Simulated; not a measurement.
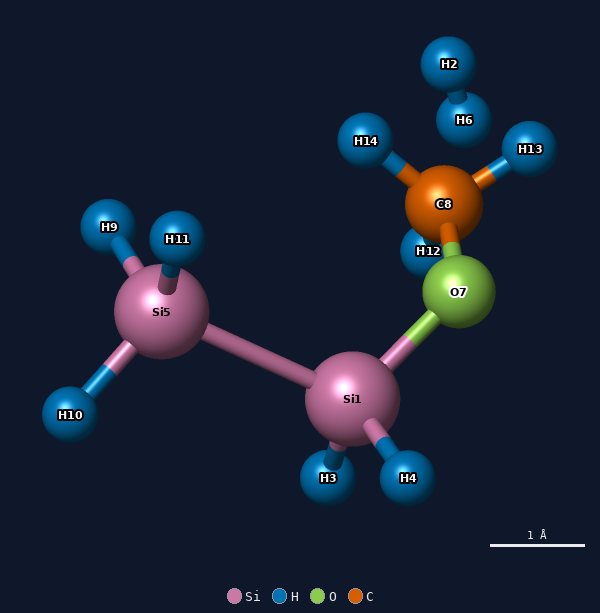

Figure 1. The structure (ball-and-stick view, seen at a tilt; atoms are numbered from 1 in the order of the input).

## Single-point calculation, with input and output: CH₁₀OSi₂

System: CH₁₀OSi₂.
Method: RKS PBE0-D4/def2-TZVPP.

The geometry is the product side of a reaction. The reaction was set up to form Si1–O7 and H2–H6 and to break Si1–H2 and H6–O7 (atoms counted from 1 in the order of the input); sticks are drawn by distance alone. The geometry comes from this level: PBE0-D4/def2-TZVP.

Input:
```yaml
crystal:
  periodic: [false, false, false]
  atoms:
    - {symbol: Si, position_ang: [-0.942001, -1.024143, 0.049729]}
    - {symbol: H, position_ang: [2.707615, 0.368782, 1.609246]}
    - {symbol: H, position_ang: [-1.935748, -1.259943, -1.040921]}
    - {symbol: H, position_ang: [-1.023808, -2.133463, 1.032070]}
    - {symbol: Si, position_ang: [-1.440542, 1.029663, 1.077463]}
    - {symbol: H, position_ang: [2.301074, -0.103837, 1.197110]}
    - {symbol: O, position_ang: [0.589275, -1.073766, -0.560324]}
    - {symbol: C, position_ang: [1.014656, -0.230188, -1.605341]}
    - {symbol: H, position_ang: [-1.298338, 2.157233, 0.114737]}
    - {symbol: H, position_ang: [-2.850860, 1.003727, 1.555340]}
    - {symbol: H, position_ang: [-0.547034, 1.288767, 2.238061]}
    - {symbol: H, position_ang: [0.377028, -0.334578, -2.491055]}
    - {symbol: H, position_ang: [2.033469, -0.510692, -1.876898]}
    - {symbol: H, position_ang: [1.015216, 0.822437, -1.299117]}
basis:
  gaussian: {orbitals: def2-TZVPP}
hamiltonian: {xc: pbe0, dispersion: d4}
output: {orbitals: {seedname: orbitals}}
```

Machine: 8 threads of Arm Neoverse V1, 23 GiB of memory available, shared host.

Command:
```bash
dft run in.yaml --threads 8 --pin off --events-out ev --progress --plain --max-ram 19148MiB
```

The program's output:
```
Functional definition: PBE0
  name "PBE0"
  cite "Adamo & Barone, J. Chem. Phys. 110, 6158 (1999) doi:10.1063/1.478522"
  cite "Perdew, Burke & Ernzerhof, Phys. Rev. Lett. 77, 3865 (1996) doi:10.1103/PhysRevLett.77.3865"
  parent pbe
  parameter a = 0.25
  parameter kappa = 0.804
  parameter beta = 0.06672455060314922
  exchange = (1 - a)*pbe_x(kappa = kappa, mu = beta*pi^2/3) + a*exact_x
  correlation = pbe_c(beta = beta)
1503 factors; their error is unknown
mean field evaluation 1: about -18988.8089 eV, gradient 4.9e1 eV
mean field evaluation 2: about -18982.3681 eV, gradient 7.6e1 eV
mean field evaluation 4: about -18993.4190 eV, gradient 3.7e0 eV
mean field evaluation 8: about -18993.4457 eV, gradient 2.4e-2 eV
mean field evaluation 16: about -18993.4754 eV, gradient 1.8e-5 eV
mean field -18993.47543813 eV, -697.9973481113 hartree, gradient 1.8e-5 eV, S^2 0.000000; 0 other end points of the search recorded, 0 dependent functions left out
reference -18993.47547846 eV, -697.9973495935 hartree; 26, 26 occupied and 260, 260 virtual orbitals, 1503 factors
Total energy: -18993.70837863 eV, -698.0059085167 hartree
```

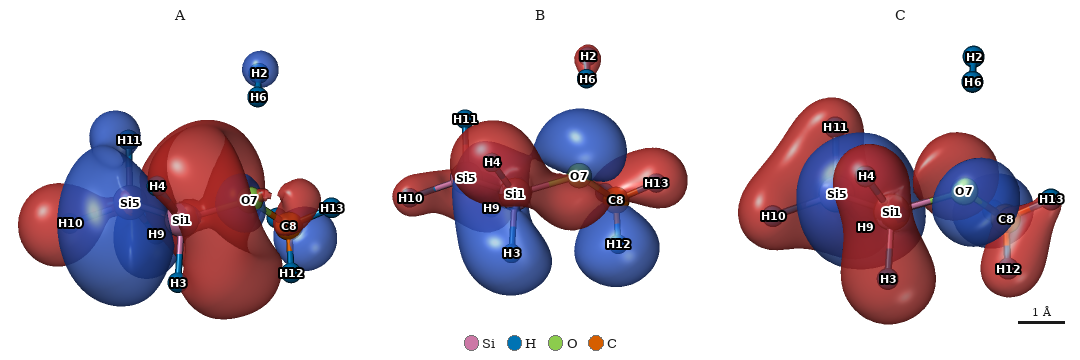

Figure 2. Three frontier orbitals at ±0.06 Å⁻³ᐟ² (blue and red are the two phases). B is the HOMO−1 (−8.78 eV). It lies mainly on O7 (40 %), Si1 (15 %) and C8 (10 %). C is the HOMO (−7.67 eV). Its weight (Hirshfeld) is mainly on O7 (25 %), Si5 (25 %) and Si1 (20 %). A is the LUMO (−0.30 eV). It lies mainly on Si1 (40 %) and Si5 (25 %). The HOMO–LUMO gap is 7.37 eV between the orbital energies.

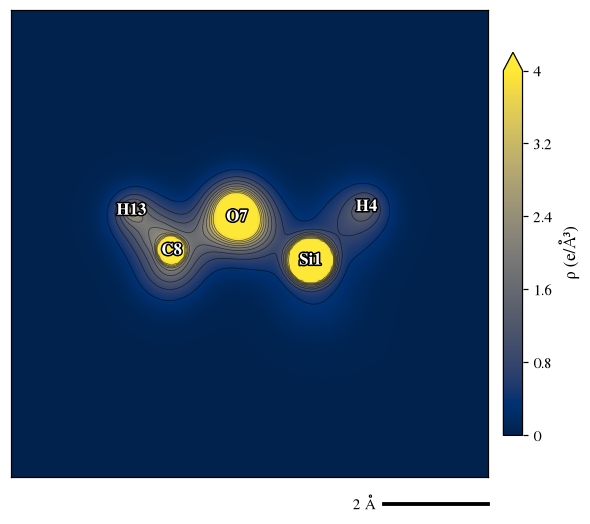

Figure 3. Total electron density on the plane of atoms O7, C8 and H13. Atoms in the plane: Si, H, O and C. C–O (1.41 Å): ρ at the midpoint is about 2 e/Å³, with its minimum of 1.7 e/Å³ about 0.5 Å from C. Si–O (1.65 Å): ρ at the midpoint is about 1.2 e/Å³. C–H (1.09 Å): ρ at the midpoint is about 2.1 e/Å³.

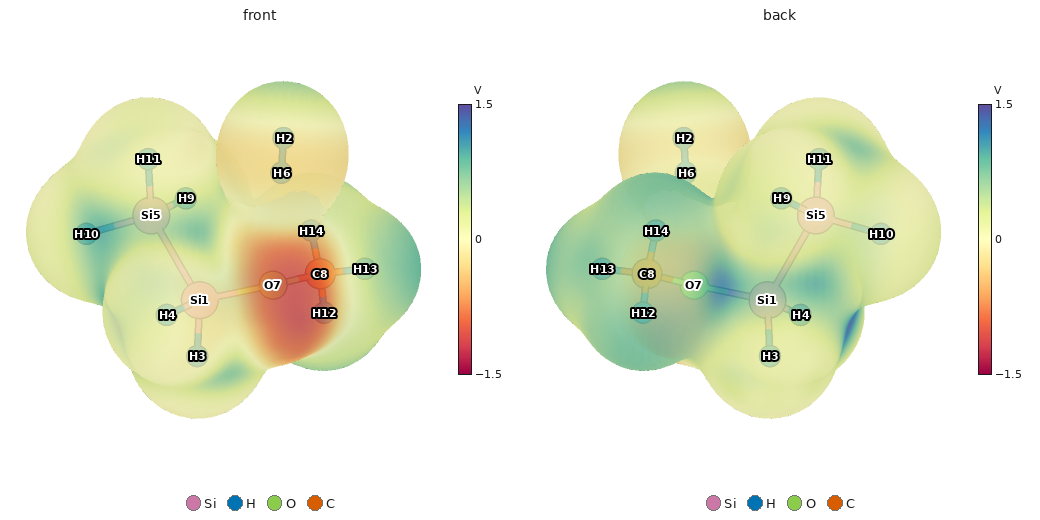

Figure 4. The electrostatic potential painted on the density surface at 0.002 e/bohr³, seen at a tilt and from behind; the colour scale runs from red (negative) to blue (positive).

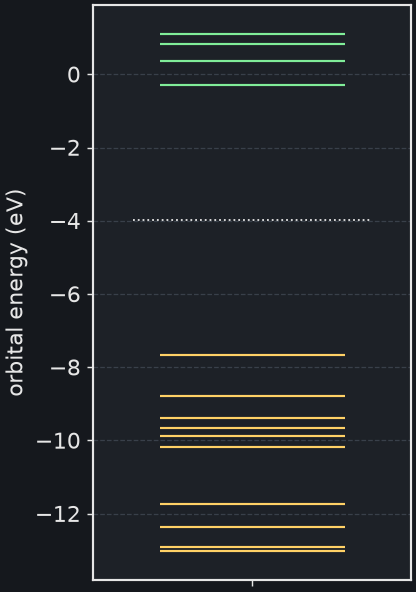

Figure 5. Orbital energies near the frontier; the dotted line parts filled from empty levels, and levels within 0.02 eV of each other stand side by side. Highest filled −7.67 eV, lowest empty −0.30 eV, 7.37 eV apart.

Results in brief:

| quantity | value |
| --- | --- |
| outcome | converged |
| total energy | −18993.7084 eV |
| mean-field energy | −18993.4755 eV |
| dispersion energy | −0.2329 eV |
| SCF solution under orbital rotations | stable |
| HOMO | −7.67 eV |
| LUMO | −0.30 eV |
| wall time | 2.1 s (CPU time 14 s) |
| peak memory | 0.76 GiB |
